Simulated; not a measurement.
**Single-point calculation of ZnAu**

ZnAu (Pm-3m, 2 atoms in the cell), computed with DFT, PBE, plane waves, PAW, no spin polarisation.

The structure derives from an entry of the Crystallography Open Database. Figures and captions count atoms from 1; the log counts them from 0 in places.

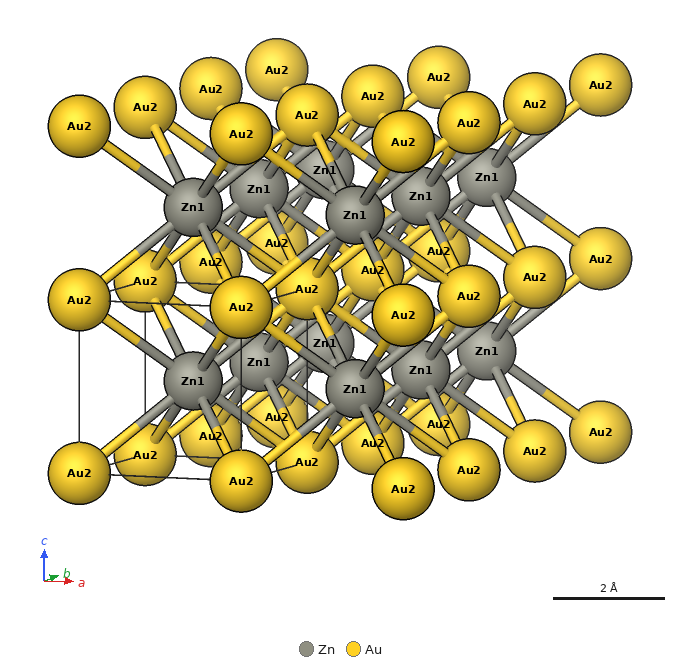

Fig. 1: The input geometry (ball-and-stick view of the cell of the calculation, repeated 2 × 3 × 2, seen slightly off an axis; atoms are numbered from 1 in the order of the input).

## Input file
```yaml
crystal:
  lattice:
    - [3.1545058266, 0.0, 0.0]
    - [0.0, 3.1545058266, 0.0]
    - [0.0, 0.0, 3.1545058266]
  atoms:
    - { symbol: Zn, position: [0.5, 0.5, 0.5] }
    - { symbol: Au, position: [0.0, 0.0, 0.0] }
basis:
  ecutwfc: 420
kpoints:
  mp_grid: { grid: [14, 14, 14] }
hamiltonian:
  xc: pbe
scf:
  occupations: { method: gaussian, width: 0.1 }
  n_extra_bands: 16
  initial_density: { chi_scale: 0.0 }
output:
  forces: true
  eigenvalues: true
  stress: true
```

Hardware: 1 thread of Arm Neoverse V1, 24 GiB of memory available, shared host.

Launched with:
```bash
dft run input.yaml --threads 1 --pin off --max-ram 2560MiB --backend cpu --events-out ev --progress --plain --runs-dir out
```

## The program's output
```
scf.n_extra_bands = 16 over 16 filled bands (N_el = 31.0): the run solves 32 bands
Engine: dft, aarch64-unknown-linux-gnu
Pseudopotentials: kind: paw
Pseudopotential: Zn, paw, valence charge 12, recommended cutoff 420 eV (normal), Zn.paw
Pseudopotential: Au, paw, valence charge 19, recommended cutoff 420 eV (normal), Au.paw
Functional definition: PBE
  parameter kappa = 0.804
  parameter beta = 0.06672455060314922
  exchange = pbe_x(kappa = kappa, mu = beta*pi^2/3)
  correlation = pbe_c(beta = beta)
Crystal: 2 atoms, lattice volume = 31.390 Å³
Basis set: ecut = 420 eV, 619 PW (Γ), exchange–correlation on 48×48×48 points (8 copies of the dense FFT grid, shifted against one another)
Bands: 32, of which v1, the nominal top of the filled ones, is band 16 counted from 1 (15 counted from 0)
Symmetry: 48 space group operations
Space group: Pm-3m (ITA 221), of the structure as read, at distance tolerance 3.2e-5 Å
k-points: 120 of 2744
Non-local potential: Zn, projectors of the file, l = 0: 2, l = 1: 2, l = 2: 3, l = 3: 1
Non-local potential: Au, projectors of the file, l = 0: 3, l = 1: 2, l = 2: 2, l = 3: 1
PAW form: soft (Blöchl's): semilocal exchange-correlation on the pseudo side does not see the compensation charge
PAW one-centre angular grid: Zn, 590 points (default); XC on 64 Gauss nodes
PAW one-centre angular grid: Au, 590 points (default); XC on 64 Gauss nodes
Initial density: superposition of atomic densities (chi_scale 0, normalization cell)
Initial wavefunctions: pseudopotential atomic-orbital guess
Functional: x = pbe(κ = 0.804, μ = 0.2195149727645171), c = pbe(β = 0.06672455060314922)
SCF iter   1: F=—  HF=-16469.202917 eV  |F-HF|=—  |Δ(HF+E_count)|=         —  Δρ=6.68e-2  dr2=1.57e0  ethr=3.10e-3  ⟨swp⟩=4.8  Hψ=14369  notcnv=0  defer=725
preconditioner: auto → none  [metal: Δε(μ)=0.043 eV  Ē_g=23.574 eV  σ=0.100 eV  W_gap=0.24  n_scr=6 (ndim 8)  ℏωp=31.8 eV  f_vac=0.000  D(μ)=0.85/eV (n_scr^D=6)  sad-step TF]
SCF iter   2: F=—  HF=-16468.928591 eV  |F-HF|=—  |Δ(HF+E_count)|=   2.74e-1  Δρ=4.12e-2  dr2=6.12e-1  ethr=3.10e-3  ⟨swp⟩=2.0  Hψ=5554  notcnv=0  defer=1186
SCF iter   3: F=—  HF=-16468.797786 eV  |F-HF|=—  |Δ(HF+E_count)|=   1.31e-1  Δρ=1.60e-2  dr2=4.86e-2  ethr=1.97e-3  ⟨swp⟩=2.6  Hψ=4472  notcnv=0  defer=1210
SCF iter   4: F=—  HF=-16468.768724 eV  |F-HF|=—  |Δ(HF+E_count)|=   2.91e-2  Δρ=3.04e-3  dr2=1.63e-3  ethr=1.57e-4  ⟨swp⟩=2.0  Hψ=6894  notcnv=0  defer=1222
SCF iter   5: F=—  HF=-16468.769364 eV  |F-HF|=—  |Δ(HF+E_count)|=   6.40e-4  Δρ=5.22e-4  dr2=3.38e-5  ethr=5.27e-6  ⟨swp⟩=2.1  Hψ=4303  notcnv=0  defer=1222
SCF iter   6: F=—  HF=-16468.769373 eV  |F-HF|=—  |Δ(HF+E_count)|=   9.21e-6  Δρ=2.26e-5  dr2=8.60e-8  ethr=3.23e-10  ⟨swp⟩=9.2  Hψ=23042  notcnv=0
SCF iter   7: F=-16468.769373 eV  HF=-16468.769373 eV  |F-HF|=2.55e-9  |Δ(HF+E_count)|=   3.15e-9  Δρ=3.82e-6  dr2=4.54e-9  ethr=2.77e-10  ⟨swp⟩=1.9  Hψ=9642  notcnv=0
SCF 1 converged in 7 iterations: F = -16468.769373 eV  dr2 = 4.54e-9
  greatest PAW one-centre occupation: 1.000 electrons in one spin orbital (limit 2), on the Au atom at site 1 (counted from 0), in its partial waves of l = 0
```

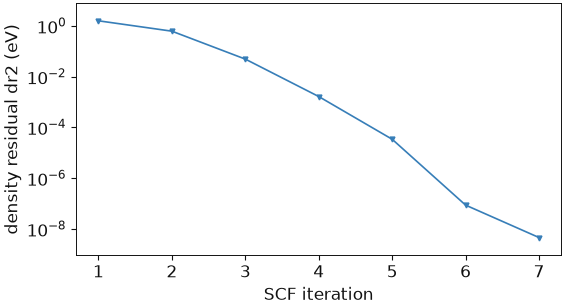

Fig. 2: Convergence of the self-consistent field: density residual dr2 against the SCF iteration. The residual falls at every step.

```
SCF converged after 7 iterations
Free energy (F): -16468.769373 eV
Harris-Foulkes:  -16468.769373 eV  (|F-HF|=2.55e-9)
Internal energy: -16468.765592 eV  (E = F + TS)
E sigma→0 (E₀):  -16468.767482 eV
Entropy (-TS):   -0.003782 eV (-1.891 meV/atom)
Fermi energy:    16.906625 eV
--- Per-component energies (eV) ---
  E_band       = -170.523491
  E_kinetic    = 736.244024
  E_local      = -3265.595089  (includes V_loc(G=0)·N_el)
  E_nonlocal   = 685.977525
  E_hartree    = 1379.134530
  E_xc         = -366.108963
  E_vxc        = -328.474137  (∫ρ·V_xc dr)
  E_paw        = -11533.493240  (= ΣΔE_a)
  E_vpaw       = -756.950367  (= ΣTr[D̂ρ^β])
  E_aug_tail   = 0.000993  (compensation charges beyond the density's cutoff)
  E_ewald      = -4104.925373
  E_smearing   = -0.003782  (= −TS)
  E_closure    = -0.000000  (closes the sum)
  Σ components = -16468.769373   (vs F -16468.769373, Δ=0.00e0)
--- Forces (eV/Å), atoms counted from 1 ---
  atom   1  Zn     0.00000000    -0.00000000    -0.00000000
  atom   2  Au    -0.00000000     0.00000000     0.00000000
  max |Σ_I F_I| component: 2.39e-29 eV/Å
--- Stress (GPa, compression-positive) ---
        3.832546      -0.000000       0.000000
       -0.000000       3.832546      -0.000000
        0.000000       0.000000       3.832546
  P = ⅓ Tr σ = 3.8325 GPa (38.325 kbar)
--- Band table (eV; the first three rows and the last of 120) ---
  k-point 0: bands = ["-89.2437", "-40.6635", "-40.6635", "-40.6635", "6.3483", "8.8202", "8.8202", "9.4975", "9.4975", "9.4975", "11.5047", "11.5047", "13.1829", "13.1829", "13.1829", "21.8803", "21.8803", "21.8803", "25.6814", "28.9358", "28.9358", "34.9993", "34.9993", "34.9993", "39.2938", "39.2938", "39.2938", "41.7761", "41.7761", "42.2755", "42.2755", "42.2755"]
  k-point 1: bands = ["-89.2437", "-40.6655", "-40.6634", "-40.6634", "6.4387", "8.8397", "8.8469", "9.4964", "9.4964", "9.5050", "11.4903", "11.5296", "13.1143", "13.1143", "13.1754", "21.1452", "22.0504", "22.0504", "26.1486", "28.8431", "29.3472", "34.9059", "35.0022", "35.0022", "38.2039", "38.5837", "38.5837", "41.9145", "42.1612", "42.4729", "43.1397", "43.1397"]
  k-point 2: bands = ["-89.2435", "-40.6710", "-40.6630", "-40.6630", "6.7060", "8.8959", "8.9211", "9.4937", "9.4937", "9.5260", "11.4487", "11.5994", "12.9302", "12.9302", "13.1544", "19.6923", "22.5393", "22.5393", "26.7341", "28.5895", "30.6464", "34.6941", "34.7834", "34.7834", "36.3240", "37.6644", "37.6644", "41.2274", "43.2222", "43.2432", "44.7189", "44.7189"]
  k-point 119: bands = ["-89.2409", "-40.6961", "-40.6961", "-40.6961", "9.2308", "9.2308", "9.2308", "9.8306", "9.8306", "10.5174", "10.5174", "10.5174", "13.8089", "13.8089", "18.2863", "20.4479", "20.6522", "20.6522", "20.6522", "22.7668", "22.7668", "22.7668", "43.8386", "43.8386", "43.8386", "44.9417", "44.9417", "44.9417", "47.1008", "47.1008", "47.1008", "47.1876"]
```

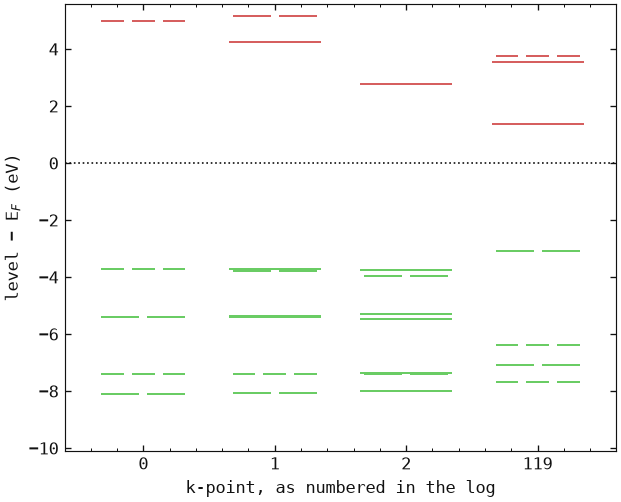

Fig. 3: Kohn–Sham levels near the Fermi level (dotted) at the few k-points that the log prints; levels within 0.02 eV of each other stand side by side. The system is metallic on the full mesh.

## Summary

- outcome: converged
- space group (tolerance 0.01 Å): Pm-3m (221)
- electrons treated: 31
- free energy: −16468.7694 eV
- Fermi energy: 16.907 eV
- gap on the k-point mesh: none (metallic)
- pressure: 3.83 GPa
- largest force (length of the vector): under 0.001 eV/Å
- wall time: 6.7 s
- peak memory: 0.36 GiB

## Notes

Settings chosen away from the usual ones: scf.n_extra_bands set to 16; scf.initial_density.chi_scale set to 0.0. Spin–orbit coupling is left out, which matters for Au.
